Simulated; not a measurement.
# Bilayer P: surface electronic structure, part 4 of 4

How far below the vacuum do the levels of bilayer P lie, and where along the normal do they sit?

DFT, PBEsol, plane-wave PAW, default files, scalar-relativistic.

So far. Step 6 (Field of 0.2 V/Å): Of the bands kept, 1 crosses the Fermi level on this path.

**7. Field of 0.3 V/Å (continued)**

Electronic bands along the path, in eV, zero at the Fermi level; # counts the bands kept:

```csv
point,#8,#9,#10,#11,#12,#13,#14,#15
X,-1.75,-1.68,-1.37,-1.37,1.20,1.26,1.32,1.40
Γ,-2.33,-2.29,-1.26,0.00,0.19,0.46,0.79,0.89
Y,-2.93,-2.93,-2.58,-2.58,0.53,0.53,0.65,0.65
S,-2.18,-2.18,-2.08,-2.08,1.80,1.80,1.91,1.91
X,-1.75,-1.68,-1.37,-1.37,1.20,1.26,1.32,1.40
```

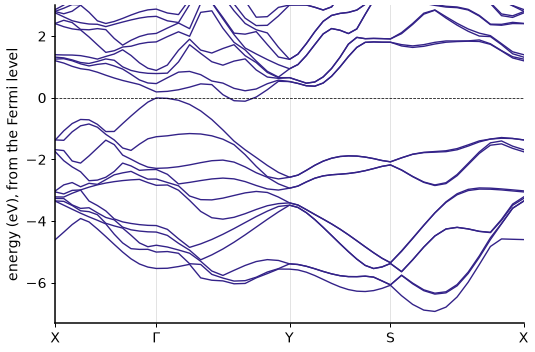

Electronic bands along the path.

Of the bands kept, 1 crosses the Fermi level on this path.

**8. Field of 0.4 V/Å**

A field of 0.4 V/Å is put across the sheets, as a gate would, with the atoms held; the dipole correction keeps the images out.

Contents of input.yaml:

```yaml
crystal:
  lattice:
    - [4.3793, 0.0, 0.0]
    - [0.0, 3.3164, 0.0]
    - [0.0, 0.0, 22.37276816]
  atoms:
    - { symbol: P, position: [0.4190247632, 0.5, 0.6568887599] }
    - { symbol: P, position: [0.0809752368, 0.0, 0.6568887599] }
    - { symbol: P, position: [0.9201979677, 0.0, 0.5618936653] }
    - { symbol: P, position: [0.5798020323, 0.5, 0.5618936653] }
    - { symbol: P, position: [0.4201979677, 0.0, 0.4381063347] }
    - { symbol: P, position: [0.0798020323, 0.5, 0.4381063347] }
    - { symbol: P, position: [0.9190247632, 0.5, 0.3431112401] }
    - { symbol: P, position: [0.5809752368, 0.0, 0.3431112401] }
kpoints:
  mp_grid: { grid: [6, 8, 1] }
  band_path:
    path:
      - [0.5, 0.0, 0.0]
      - [0.0, 0.0, 0.0]
      - [0.0, 0.5, 0.0]
      - [0.5, 0.5, 0.0]
      - [0.5, 0.0, 0.0]
    npoints: 12
scf:
  occupations: { method: fermi_dirac, width: 0.02 }
  n_extra_bands: 10
hamiltonian:
  xc: pbesol
  pseudopotentials: { kind: paw }
output:
  forces: true
  write_potential: true
  volumetric_format: []
  fatbands: true
efield:
  axis: 3
  dipole_correction: true
  amplitude: 0.4
```

Command:

```bash
> dft run input.yaml --threads 4 --pin off --max-ram 11264MiB --backend cpu --events-out ev --progress --plain --runs-dir out
```

Numbers of over 12 decimals in the logs are rounded to 6 here.

The program printed:

```text
[...]
Crystal: 8 atoms, lattice volume = 324.931 Å³
Basis set: ecut = 420 eV, 6403 PW (Γ), exchange–correlation on 60×48×300 points (8 copies of the dense FFT grid, shifted against one another)
Bands: 30, of which v1, the nominal top of the filled ones, is band 20 counted from 1 (19 counted from 0)
Symmetry: 4 space group operations
k-points: 20 of 48
[...]
SCF iter   1: F=—  HF=-5920.508323 eV  |F-HF|=—  |Δ(HF+E_count)|=         —  Δρ=2.66e-2  dr2=1.55e0  ethr=3.10e-3  p=0.313 e·Å  D=1.74e-1 V/Å  ΔV_dip=-3.90 eV  dr2_dipole=6.03e-3  V_vac-E_F(+/−)=7.10/3.21 eV  ⟨swp⟩=10.6  Hψ=4316  notcnv=0
[...]
SCF iter   9: F=-5920.081881 eV  HF=-5920.081881 eV  |F-HF|=1.22e-8  |Δ(HF+E_count)|=   7.40e-8  Δρ=2.41e-6  dr2=3.02e-8  ethr=2.50e-10  p=0.297 e·Å  D=1.65e-1 V/Å  ΔV_dip=-3.70 eV  dr2_dipole=5.57e-10  V_vac-E_F(+/−)=6.31/2.22 eV  ⟨swp⟩=18.4  Hψ=5889  notcnv=0
SCF 1 converged in 9 iterations: F = -5920.081881 eV  dr2 = 3.02e-8
[...]
SCF converged after 9 iterations
Free energy (F): -5920.081881 eV
[...]
Internal energy: -5920.080318 eV  (E = F + TS)
E sigma→0 (E₀):  -5920.081099 eV
Entropy (-TS):   -0.001563 eV (-0.195 meV/atom)
Fermi energy:    1.270749 eV
Dipole field:    D = 0.165371 V/Å  (p = 0.296953 e·Å, saw-weighted, corrected)
Work function:   not extracted (applied field tilts the vacuum); planar V_es + V_field profile in the machine report
[...]
--- Forces (eV/Å), atoms counted from 1 ---
  atom   1  P      0.01903940     0.00000000     0.07831265
  atom   2  P     -0.01903940     0.00000000     0.07831265
  atom   3  P     -0.00419494     0.00000000     0.06143242
  atom   4  P      0.00419494     0.00000000     0.06143242
  atom   5  P      0.01623130     0.00000000    -0.05276299
  atom   6  P     -0.01623130     0.00000000    -0.05276299
  atom   7  P      0.01387997     0.00000000    -0.08697168
  atom   8  P     -0.01387997     0.00000000    -0.08697168
  max |Σ_I F_I| component: 2.08e-5 eV/Å
--- Band table (eV; the first three rows and the last of 20) ---
  k-point 0: bands = [... 16 lower, -1.0482, -1.0137, 0.0081, 1.2702, 1.4574, 1.7300, 2.0634, 2.1655, ... 6 higher]
  k-point 1: bands = [... 16 lower, -1.4741, -0.9007, 0.1112, 1.0594, 1.6122, 2.1328, 2.9906, 3.1708, ... 6 higher]
  k-point 2: bands = [... 16 lower, -1.3355, -0.7455, -0.0760, 0.2367, 1.3714, 1.7479, 2.3301, 2.8757, ... 6 higher]
  k-point 19: bands = [... 16 lower, -0.9209, -0.9209, -0.7881, -0.7881, 3.0590, 3.0590, 3.2003, 3.2003, ... 6 higher]
```

The job ended after 18 s (4 threads of Arm Neoverse V2, shared host; peak memory 0.66 GiB; 71 s of CPU time).

Numbers from this step:

```
free energy                         : -5920.0819 eV
energy at zero smearing             : -5920.0811 eV
smearing term TS                    : 0.001563 eV
Fermi energy                        : 1.271 eV
dipole of the cell along the normal : 0.297 e*A
```

The electronic bands at the labelled points (eV, zero at the Fermi level; # counts the bands kept):

```csv
point,#8,#9,#10,#11,#12,#13,#14,#15
X,-1.76,-1.67,-1.36,-1.36,1.19,1.25,1.33,1.42
Γ,-2.32,-2.28,-1.26,0.00,0.19,0.46,0.79,0.90
Y,-2.93,-2.93,-2.57,-2.57,0.52,0.52,0.66,0.66
S,-2.19,-2.19,-2.06,-2.06,1.79,1.79,1.93,1.93
X,-1.76,-1.67,-1.36,-1.36,1.19,1.25,1.33,1.42
```

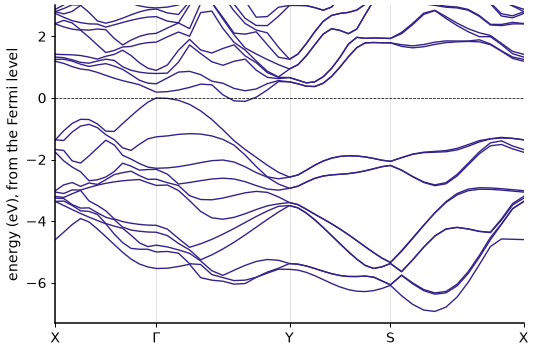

Electronic bands along the path.

Of the bands kept, 1 crosses the Fermi level on this path.

**9. Summary of results**

| Property | Result |
| --- | --- |
| work function | 4.38 eV |

What this shows: The Fermi level of bilayer P lies 4.38 eV below the vacuum. At 21.2 eV the valence spectrum has its highest listed peaks within 10.8 eV at 1.9 eV (P 3p), 2.5 eV (P 3p), 4.1 eV (P 3p), 4.8 eV (P 3p) and 5.8 eV (P 3p). At 1486.7 eV the valence spectrum has its highest listed peaks within 17.4 eV at 4.2 eV (P 3p), 9.8 eV (P 3s), 10.3 eV (P 3s), 13.1 eV (P 3s) and 13.8 eV (P 3s). The shell named is the one with most of the intensity, cross sections included, not always the one with most states there. In the main run, from 1486.7 eV towards hard X-rays the P 3s share grows by 24 points, as its cross section falls more slowly with photon energy than those of the shells it gains on. The in-plane lattice is the parent's, not this functional's own. Small or evenly spaced maxima in the DOS and spectra can be ripples of the k-mesh.

[Logs are printed without paths, hosts, clocks, repeated set-up lines and the standing remarks that a program may print on its own settings, such as how far it seeks lower states.]

[Hosts, paths, dates, database ids (printed as entryN), source tags and the programs' standing remarks are cut or masked in the printed files.]

[Maps of the electrostatic potential energy from the program leave out the sawtooth potential of an applied field or a dipole correction, so their vacuum need not be flat; work functions include it.]
